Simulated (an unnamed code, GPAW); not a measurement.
**Energy-loss spectra of SnBr2 (model structure) at finite momentum**

What would EELS show for SnBr2 (model structure) at finite q? The structure is a model built here, which may or may not match a known phase. The cell is first relaxed with the unnamed code.

Calculated with GPAW 26.7.0; DFT, LDA, plane-wave PAW (GPAW data sets), scalar-relativistic, RPA, finite momentum transfer.

## (1) The structure

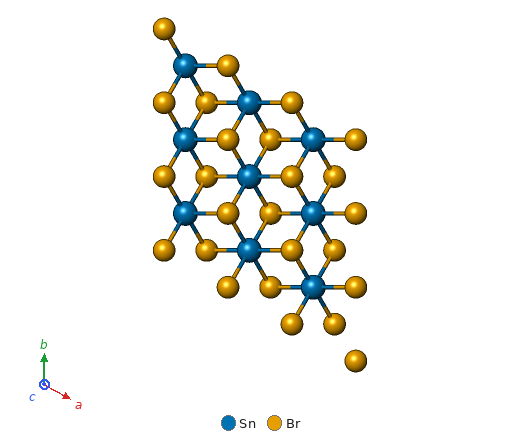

The starting structure, seen from above (tin blue, bromine orange). 3×3×1 cells are drawn. Bonds to atoms that aren't drawn are left out. Some periodic images of atoms are drawn too.

The cell holds 3 atoms: 1 Sn and 2 Br. Its edges and angles: a = 3.458 Å, b = 3.458 Å, c = 29.985 Å, α = 90.0°, β = 90.0°, γ = 120.0°. All Ti replaced by Sn in a single layer of TiBr2. Vacuum lies along c. The height across the vacuum is the one that the program set for its solve, not the one typed.

As a file:

```cif
data_structure
_symmetry_space_group_name_H-M 'P 1'
_symmetry_Int_Tables_number 1
_cell_length_a 3.4575
_cell_length_b 3.4575
_cell_length_c 29.9853
_cell_angle_alpha 90.000
_cell_angle_beta 90.000
_cell_angle_gamma 120.000
_cell_volume 310.43
loop_
_atom_site_label
_atom_site_type_symbol
_atom_site_fract_x
_atom_site_fract_y
_atom_site_fract_z
_atom_site_occupancy
Sn1 Sn 0.33333 0.66667 0.32092 1
Br2 Br 0.00000 0.00000 0.37249 1
Br3 Br 0.66667 0.33333 0.26936 1
```

## (2) Relaxation

The structure was built or cut out here, so it is relaxed before any spectrum is computed.

This step: DFT, LDA, plane-wave PAW, default files, scalar-relativistic, relaxation (unnamed code).

input.yaml reads:

```yaml
crystal:
  lattice:
    - [3.4575297512, 2.9e-09, 0.0]
    - [-1.7287648781, 2.9943085975, 0.0]
    - [0.0, 0.0, 19.246]
  atoms:
    - { symbol: Sn, position: [0.3333333333, 0.6666666667, 0.5] }
    - { symbol: Br, position: [0.0, 0.0, 0.58034465] }
    - { symbol: Br, position: [0.6666666667, 0.3333333333, 0.41965535] }
  periodic: [true, true, false]
kpoints:
  mp_grid: { grid: [7, 7, 1] }
scf:
  occupations: { method: fermi_dirac, width: 0.05 }
hamiltonian:
  xc: lda
output:
  forces: true
  stress: true
relax:
  f_tol: 0.02
  max_steps: 50
  cell: {}
```

Run with:

```bash
dft run input.yaml --threads 1 --pin off --max-ram 4096MiB --backend cpu --events-out ev --progress --plain --runs-dir out
```

Numbers of over 12 decimals in the logs are rounded to 6 here.

Output:

```text
[...]
F+E_penalty+E_count = -11269.21096993 eV   max|allowed force component| = 5.075e-3 eV/Å   (the final SCF, on the basis selected at the relaxed cell)
  cell:  # Å, volume = 458.2560 Å³
    - [4.200828, 3.5153925573602297e-9, 0]
    - [-2.100414, 3.638024, 0]
    - [0, 0, 29.9852525356]
  atoms:
    - { symbol: Sn, position: [0.333333, 0.666667, 0.320924] }
    - { symbol: Br, position: [-1.3313129651984091e-18, 0, 0.376642] }
    - { symbol: Br, position: [0.666667, 0.333333, 0.265207] }
[key lines of the parts left out:]
SCF converged after 6 iterations
Free energy (F): -11269.210970 eV
Fermi energy:    -5.417606 eV
P = ½ c Tr σ = 0.0171 N/m
```

Run time: 34 s. Hardware: 1 thread of Arm Neoverse V1, shared host; peak memory 0.52 GiB.

With the open boundary the program solves in a cell lengthened to 30.0 Å along the normal; volumes below are of that cell.

Relaxation path:

```
step  energy less that of the first step (eV)  largest force component (eV/Å)  volume (Å³)
   1                                   0.0000                          5.4557       310.43
   2                                  -2.0354                          2.7930       320.29
   3                                  -3.1037                          0.7618       348.94
   4                                  -3.4053                          0.1889       381.77
   5                                  -3.5283                          0.0496       416.14
   6                                  -3.5466                          0.0711       436.82
   7                                  -3.5474                          0.0343       437.25
   8                                  -3.5477                          0.0016       437.35
  9*                                  -3.5864                          0.0050       437.35
  10                                  -3.5968                          0.0032       450.95
  11                                  -3.5984                          0.0049       458.26
 12*                                  -3.5991                          0.0051       458.26
```

Relaxation steps marked * repeat the geometry before them on a plane-wave basis chosen anew for their cell, so energy and pressure can jump there.

The run keeps the 12 symmetry operations that it works with, so distortions that break them were not tested.

| cell as run | before | after | change |
| --- | --- | --- | --- |
| a (Å) | 3.458 | 4.201 | +21.5 % |
| b (Å) | 3.458 | 4.201 | +21.5 % |

The atoms that moved most (Å, along periodic axes as changes of fractional coordinates times the final cell, across vacuum about the mean position):

```csv
atom,dx,dy,dz,length
Br2,0.000,0.000,0.124,0.124
Br3,0.000,0.000,-0.124,0.124
```

The relaxed structure:

```
Sn Br
1.0
     4.20083    0.00000    0.00000
    -2.10041    3.63802    0.00000
     0.00000    0.00000   29.98525
Sn Br
1 2
Cartesian
  0.0000 2.4253 9.6230
  0.0000 0.0000 11.2937
  2.1004 1.2127 7.9523
```

The relaxation ends with a largest force component of 0.0051 eV/Å.

## (3) Ground state

First the ground state: is it a metal or has it a gap?

This step: DFT, LDA, plane-wave PAW (GPAW data sets), scalar-relativistic, ground state (GPAW 26.7.0).

The cell differs from the one that the last finished run ended in (c 29.985 → 19.246 Å).

gs.py reads:

```python
from ase import Atoms
from ase.dft.bandgap import bandgap
from gpaw import GPAW, PW, FermiDirac

atoms = Atoms(['Sn', 'Br', 'Br'],
              cell=[[4.200828252686, 0.000000003511, 0.000000000000],
                    [-2.100414129384, 3.638023982006, 0.000000000000],
                    [0.000000000000, 0.000000000000, 19.246000000000]],
              scaled_positions=[[0.333333333333, 0.666666666667, 0.500000000000],
                                [1.000000000000, 1.000000000000, 0.586807389200],
                                [0.666666666667, 0.333333333333, 0.413192610800]],
              pbc=[True, True, False])
atoms.calc = GPAW(mode=PW(450), xc='LDA', kpts={'size': (6, 6, 1), 'gamma': True},
                  occupations=FermiDirac(0.05), maxiter=150, txt='gs.txt')
print('energy (eV)', atoms.get_potential_energy())
print('Fermi level (eV)', atoms.calc.get_fermi_level())
print('valence electrons', atoms.calc.get_number_of_electrons())
print('gap (eV)', bandgap(atoms.calc, output=None)[0])
print('direct gap (eV)', bandgap(atoms.calc, direct=True, output=None)[0])
atoms.calc.write('gs.gpw')
```

Run with:

```bash
OMP_NUM_THREADS=1 python gs.py
```

Output:

```text
__  _  _
 | _ |_)|_||  |
 |__||  | ||/\| - 26.7.0

Versions:
  Python: 3.12.14
  ASE:    3.29.0
  Numpy:  2.5.5
  Scipy:  1.18.1
  Libxc:  7.0.0

Input parameters:
  mode=PW(ecut=450.000000),
  kpts=MonkhorstPack(size=(6, 6, 1), gamma=True),
  maxiter=150,
  occupations=Occupations(name='fermi-dirac', width=0.05, fixmagmom=False),
  xc=XC(name='LDA')

Diagonalizing LCAO Hamiltonian
Converting LCAO to pw mode

[...]
|         15 |         0.011 |     0.000 |
|         16 |         0.011 |     0.000 |

Gap: 2.016 eV
Transition (v -> c):
  (s=0, k=2, n=13, [0.33, -0.17, 0.00]) -> (s=0, k=0, n=14, [0.00, 0.00, 0.00])
Direct/indirect transitions are different
Direct gap: 2.526 eV
Transition at: (s=0, k=0, n=13, [0.00, 0.00, 0.00])
vacuum-level: 2.814  # V

--- standard output ---
energy (eV) -10.905741
Fermi level (eV) -2.619205
valence electrons 28.0
gap (eV) 2.015999
direct gap (eV) 2.526068
[key lines of the parts left out:]
Converged in 8 steps
Free energy:     -10.905741
dipole moment: (7.217497, 15.098907, -0.000018)  # |e|*Ang
```

Read-outs, printed or worked out from the files:

```
energy                 : -10.91 eV
Fermi energy           : -2.619 eV
gap on the k-mesh      : 2.016 eV
direct gap on the mesh : 2.526 eV
electrons              : 28
```

There is a gap, 2.02 eV on this mesh (points off the mesh can give less).

## (4) Bands for the response

At the fixed density, many empty bands are solved on the mesh of the response, since the spectrum sums over them.

This step: DFT, LDA, plane-wave PAW (GPAW data sets), scalar-relativistic, bands at fixed density (GPAW 26.7.0).

nscf.py reads:

```python
from ase.dft.bandgap import bandgap
from gpaw import GPAW, FermiDirac

calc = GPAW('gs.gpw').fixed_density(kpts={'size': (18, 18, 1), 'gamma': True}, nbands=64, convergence={'bands': 58},
                                    occupations=FermiDirac(0.001), txt='nscf.txt')
print('gap (eV)', bandgap(calc, output=None)[0])
print('direct gap (eV)', bandgap(calc, direct=True, output=None)[0])
print('top band over the Fermi level (eV)', min(calc.get_eigenvalues(kpt=k)[57] for k in range(len(calc.get_ibz_k_points()))) - calc.get_fermi_level())
calc.write('full.gpw', mode='all')
```

Run with:

```bash
OMP_NUM_THREADS=1 python nscf.py
```

Output:

```text
Diagonalizing LCAO Hamiltonian
Converting LCAO to pw mode
convergence criteria:
- Maximum integral of absolute [eigenst]ate change: 4e-08 eV^2 / valence electron
maximum number of iterations: 150

SCF iterations
|iter     |      energy | eigst |  dens |
|iter:   1||             | +3.58 |       |
|iter:   2||             | +2.17 |       |
|iter:   3||             | +1.22 |       |
[...]
|iter:  13||             | -6.68 |       |
|iter:  14||             | -7.12 |       |
|iter:  15||             | -7.54c|       |
SCF steps: 15
  __  _  _
 | _ |_)|_||  |
 |__||  | ||/\| - 26.7.0

Versions:
  Python: 3.12.14
  ASE:    3.29.0
  Numpy:  2.5.5
  Scipy:  1.18.1
  Libxc:  7.0.0

Input parameters:
  mode=PW(ecut=450.000000),
  convergence={'bands': 58},
  gpts=array([21, 21, 96]),
  kpts=MonkhorstPack(size=(18, 18, 1), gamma=True),
  maxiter=150,
  nbands=64,
  occupations=Occupations(name='fermi-dirac', width=0.001, fixmagmom=False),
  parallel={},
  xc=XC(name='LDA')

--- standard output ---
gap (eV) 2.015999
direct gap (eV) 2.526068
top band over the Fermi level (eV) 17.500298
```

## (5) Loss at finite momentum

At finite momentum transfer the loss function −Im 1/ε shows plasmons and single-particle transitions.

This step: DFT, LDA, plane-wave PAW (GPAW data sets), scalar-relativistic, RPA, finite momentum transfer (GPAW 26.7.0).

eels.py reads:

```python
import numpy as np
from gpaw.response.df import DielectricFunction

df = DielectricFunction('full.gpw', frequencies={'type': 'nonlinear', 'domega0': 0.03, 'omega2': 8},
                        ecut=50,
                        eta=0.1,
                        nbands=58,
                        truncation='2D',
                        txt='df.txt')
for i, q_c in enumerate([[0.1111111111, 0.0000000000, 0.0000000000], [0.2222222222, 0.0000000000, 0.0000000000], [0.5000000000, 0.0000000000, 0.0000000000]]):
    df.get_eels_spectrum(xc='RPA', q_c=np.array(q_c), filename=f'eels_{i}.csv')
```

Run with:

```bash
OMP_NUM_THREADS=1 python eels.py
```

Output:

```text
Using integrator: PointIntegrator
NonLinearFrequencyDescriptor(from 0.000 to 40.815 eV, 438 points)
Nonperiodic BCs:  [False False  True]
Using integrator: PointIntegrator
NonLinearFrequencyDescriptor(from 0.000 to 40.815 eV, 438 points)
Nonperiodic BCs:  [False False  True]

Calculating chi0 body with:
    Ground state adapter containing:
    Number of spins: 1
    Number of kpoints: 324
    Number of irreducible kpoints: 37
    Number of completely occupied states: 14
    Number of partially occupied states: 14

    Linear response parametrization:
    q_c: [0.1111111111, 0.0, 0.0]
    Number of frequency points: 438
    Planewave cutoff: 50.0
    Number of bands: 58
    Number of planewaves: 250
    Broadening (eta): 0.1

Integrating chi0 body.

Symmetries of q_c:
    Direct symmetries (Uq -> q): 2
    Indirect symmetries (TUq -> q): 0
In total 2 allowed symmetries.

171 groups of equivalent kpoints. 47.222222% reduction.

Integral kind: spectral function
```

This step gave:

```
centre of weight of the strongest loss peak in the window : 7.151 eV
```

The loss function −Im 1/ε(q,E) has structure finer than the step of the table below, so its rows give means over 1 eV, whole bins alone (the curve runs from 0 to 17.5 eV). Peaks (eV: height): q = 0.19 Å⁻¹ 7.2: 1.29, 10.8: 0.620, 11.9: 0.677; q = 0.38 Å⁻¹ 7.3: 0.769, 14.4: 0.524; q = 0.86 Å⁻¹ 5.1: 0.0971, 8.1: 0.275, 11.8: 0.203, 15.1: 0.248.

The momentum lies along (0.87, 0.50, 0.00); shown as far as the bands summed reach, 17 eV; for a sheet the height is as the program scales it. The loss function −Im 1/ε(q,E) by energy loss; means over each step:

```
energy loss (eV)  q = 0.19 Å⁻¹  q = 0.38 Å⁻¹  q = 0.86 Å⁻¹
               1       0.00169        9.1e-4        4.6e-4
               2       0.00455       0.00240       0.00131
               3        0.0276        0.0124       0.00900
               4        0.0758        0.0335        0.0189
               5         0.262         0.113        0.0616
               6         0.369         0.163        0.0653
               7         0.947         0.472         0.124
               8         0.541         0.412         0.230
               9         0.452         0.265         0.159
              10         0.540         0.294         0.137
              11         0.553         0.353         0.161
              12         0.621         0.371         0.176
              13         0.600         0.446         0.176
              14         0.518         0.481         0.204
              15         0.418         0.457         0.236
              16         0.330         0.381         0.224
```

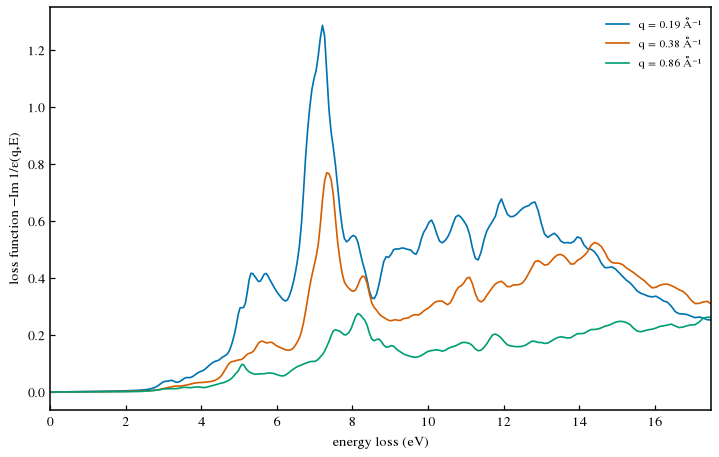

Loss function −Im 1/ε(q,E), plotted against energy loss.

## (6) Summary of results

```
centre of weight of the strongest loss peak in the window (loss at finite momentum, q = 0.19 per Å) : 7.15 eV
```

What this shows: At q = 0.19 Å⁻¹ the loss function has distinct maxima near 7.2 eV, 10.8 eV, 11.9 eV and 12.8 eV. Heights and fine structure depend on the k-mesh and the broadening typed. The window ends at 17 eV, and stronger loss can lie above it. Excitons are missing, and the LDA gap sets the onset of loss too low as a rule.

[Machine, clock and banner lines and Python warnings are left out of the logs.]

[Logs are printed without paths, hosts, clocks, repeated set-up lines and the standing remarks that a program may print on its own settings, such as how far it seeks lower states.]

[Hosts, paths, dates, database ids (printed as entryN), source tags and the programs' standing remarks are cut or masked in the printed files.]
